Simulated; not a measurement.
# MoN₂ (singlet): wave-function methods side by side at a displaced geometry (v1), def2-SVP

Aim: climb from Hartree-Fock through coupled cluster and multireference methods for MoN₂ (singlet) at one geometry and basis, and see what each rung misses.

Computed with an electronic-structure code, Gaussian basis. Level: def2-SVP, core rule «outside noble gas», up to 6 orbitals frozen.

To be run: UHF; CCSD(T) on RHF; CISD; CASSCF and NEVPT2, 8 electrons in 8 orbitals.

17 further runs of the same task are left out: 10 that didn't finish, 7 set aside as unsound or not needed. Runs told in other sessions of the task aren't counted.

### Step 1. The geometry

The geometry is a PBE0/def2-TZVP stationary point (not a proven minimum) with its atoms shifted at random (size 0.040 Å). No spin-orbit coupling is included. Elements past krypton take def2 core potentials.

3 atoms, charge 0, spin multiplicity 1.

Atoms are counted from 1 here; the program's logs count them from 0.

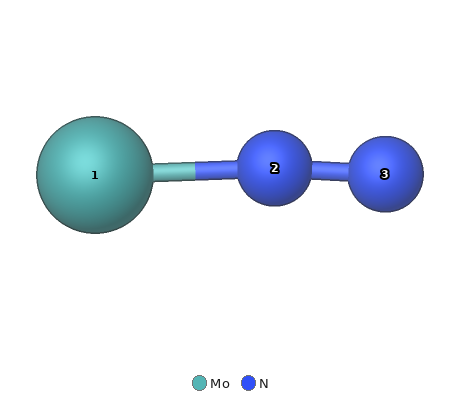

The geometry (molybdenum teal, nitrogen blue); atoms are numbered from 1 in the order of the file.

In the tables R marks a restricted determinant and U an unrestricted one; energies count from the table's Hartree-Fock row.

### Step 2. UHF

Contents of in.yaml:

```yaml
crystal:
  periodic: [false, false, false]
  atoms:
    - {symbol: Mo, position_ang: [-0.015433, -0.020951, 1.649385]}
    - {symbol: N, position_ang: [-0.016266, 0.039164, -0.241129]}
    - {symbol: N, position_ang: [0.031698, -0.018213, -1.408256]}
basis:
  gaussian: {orbitals: def2-SVP}
magnetization: {spin_polarized: true, initial_magnetization: 0}
hamiltonian: {xc: hf}
output: {orbitals: {seedname: orbitals}}
```

Command:

```
$ dft run in.yaml --threads 1 --pin off --events-out ev --progress --plain --max-ram 2393MiB
```

Standard output:

```text
Functional definition: HF
  name "HF"
  cite "Fock, Z. Phys. 61, 126 (1930) doi:10.1007/BF01340294"
  parent pbe
  exchange = exact_x
  correlation = 0
609 factors; integrals over basis functions are off by at most 1.7e-3 eV
mean field evaluation 1: about -4784.7253 eV, gradient 3.4e1 eV
mean field evaluation 2: about -4784.9343 eV, gradient 3.4e1 eV
mean field evaluation 4: about -4792.3853 eV, gradient 7.0e0 eV
mean field evaluation 8: about -4792.8737 eV, gradient 3.6e-1 eV
mean field evaluation 16: about -4792.8800 eV, gradient 9.3e-3 eV
mean field evaluation 32: about -4793.5183 eV, gradient 9.9e-1 eV
mean field evaluation 64: about -4794.7872 eV, gradient 5.4e0 eV
mean field evaluation 96: about -4795.3420 eV, gradient 8.1e-1 eV
mean field evaluation 128: about -4795.3996 eV, gradient 7.9e-2 eV
mean field evaluation 160: about -4795.4011 eV, gradient 1.7e-6 eV
mean field evaluation 192: about -4794.4511 eV, gradient 8.6e-1 eV
mean field evaluation 224: about -4794.3186 eV, gradient 1.3e0 eV
mean field evaluation 256: about -4794.1189 eV, gradient 3.1e0 eV
mean field evaluation 288: about -4795.3887 eV, gradient 1.4e-2 eV
mean field evaluation 320: about -4795.4012 eV, gradient 1.6e-1 eV
mean field evaluation 352: about -4784.6372 eV, gradient 3.3e1 eV
mean field evaluation 384: about -4791.3755 eV, gradient 2.5e0 eV
mean field evaluation 416: about -4795.3903 eV, gradient 1.3e-1 eV
mean field evaluation 448: about -4795.1124 eV, gradient 4.9e0 eV
mean field evaluation 480: about -4792.8211 eV, gradient 1.4e1 eV
mean field evaluation 512: about -4795.3599 eV, gradient 2.6e-1 eV
mean field evaluation 544: about -4795.3850 eV, gradient 4.9e-1 eV
mean field evaluation 576: about -4795.4066 eV, gradient 4.7e-2 eV
mean field evaluation 608: about -4795.2964 eV, gradient 7.4e-1 eV
mean field evaluation 640: about -4795.1707 eV, gradient 6.4e-1 eV
mean field evaluation 672: about -4795.4017 eV, gradient 1.6e-1 eV
mean field evaluation 704: about -4791.5596 eV, gradient 1.7e1 eV
mean field evaluation 736: about -4795.2899 eV, gradient 1.8e-1 eV
mean field evaluation 768: about -4795.2889 eV, gradient 1.6e-1 eV
mean field evaluation 800: about -4794.5573 eV, gradient 4.6e-1 eV
mean field evaluation 832: about -4795.0981 eV, gradient 3.7e-1 eV
mean field evaluation 864: about -4794.8872 eV, gradient 6.3e-1 eV
mean field evaluation 896: about -4795.1413 eV, gradient 2.5e-1 eV
mean field evaluation 928: about -4795.3541 eV, gradient 3.8e-1 eV
mean field evaluation 960: about -4793.2372 eV, gradient 1.4e1 eV
mean field evaluation 992: about -4795.3952 eV, gradient 7.9e-3 eV
mean field evaluation 1024: about -4794.2883 eV, gradient 3.8e0 eV
mean field evaluation 1056: about -4795.1126 eV, gradient 7.2e-1 eV
mean field evaluation 1088: about -4794.6331 eV, gradient 2.0e0 eV
mean field evaluation 1120: about -4795.0400 eV, gradient 1.2e0 eV
mean field evaluation 1152: about -4795.3317 eV, gradient 4.2e-1 eV
mean field evaluation 1184: about -4795.3977 eV, gradient 8.5e-3 eV
mean field evaluation 1216: about -4795.3127 eV, gradient 4.9e-1 eV
mean field evaluation 1248: about -4795.3972 eV, gradient 8.7e-3 eV
mean field evaluation 1280: about -4794.5676 eV, gradient 2.6e0 eV
mean field evaluation 1312: about -4795.3997 eV, gradient 1.2e-2 eV
mean field evaluation 1344: about -4793.6157 eV, gradient 8.1e0 eV
mean field evaluation 1376: about -4794.2816 eV, gradient 8.1e-2 eV
mean field evaluation 1408: about -4792.4887 eV, gradient 1.4e1 eV
mean field evaluation 1440: about -4794.6508 eV, gradient 7.4e-1 eV
mean field evaluation 1472: about -4794.7429 eV, gradient 2.4e0 eV
mean field evaluation 1504: about -4795.0838 eV, gradient 5.8e-1 eV
mean field evaluation 1536: about -4794.6650 eV, gradient 3.9e0 eV
mean field evaluation 1568: about -4793.8118 eV, gradient 3.4e-1 eV
mean field evaluation 1600: about -4793.8111 eV, gradient 3.5e-1 eV
mean field evaluation 1632: about -4793.8946 eV, gradient 4.3e-1 eV
mean field evaluation 1664: about -4793.9788 eV, gradient 2.7e-1 eV
mean field evaluation 1696: about -4794.2059 eV, gradient 3.8e-1 eV
mean field evaluation 1728: about -4795.4000 eV, gradient 5.4e-1 eV
mean field evaluation 1760: about -4792.8800 eV, gradient 2.3e-4 eV
mean field evaluation 1792: about -4795.4003 eV, gradient 2.5e-1 eV
mean field evaluation 1824: about -4795.3991 eV, gradient 1.6e-2 eV
mean field evaluation 1856: about -4795.4011 eV, gradient 3.3e-3 eV
mean field evaluation 1888: about -4795.3955 eV, gradient 1.1e-1 eV
mean field evaluation 1920: about -4795.4003 eV, gradient 1.7e-3 eV
mean field evaluation 1952: about -4788.1689 eV, gradient 2.6e1 eV
mean field evaluation 1984: about -4793.5996 eV, gradient 5.2e0 eV
mean field evaluation 2016: about -4795.4012 eV, gradient 2.3e-6 eV
mean field evaluation 2048: about -4795.4013 eV, gradient 1.4e-2 eV
mean field evaluation 2080: about -4795.4013 eV, gradient 7.6e-8 eV
mean field evaluation 2112: about -4795.4013 eV, gradient 3.2e-2 eV
mean field evaluation 2144: about -4787.4148 eV, gradient 2.5e1 eV
mean field evaluation 2176: about -4794.6236 eV, gradient 6.4e0 eV
mean field -4795.40756706 eV, -176.2279776456 hartree, gradient 4.2e-6 eV, S^2 3.151988; 22 other end points of the search recorded, 0 dependent functions left out
reference -4795.40756706 eV, -176.2279776456 hartree; 14, 14 occupied and 45, 45 virtual orbitals, 609 factors
Total energy: -4795.40756706 eV, -176.2279776456 hartree
```

It took 54 s on 1 thread of Arm Neoverse V1, shared host.

From the report: ⟨S²⟩ of the determinant 3.152 (pure singlet: 0.00). The determinant of HF (⟨S²⟩ 3.15) is far from a pure spin state, so its energy mixes those of several spin states; that is harmless only where they are near-degenerate.

The unrestricted solution breaks the spin symmetry, so the restricted determinant is unstable here.

(Continued in part 2 of 2.)
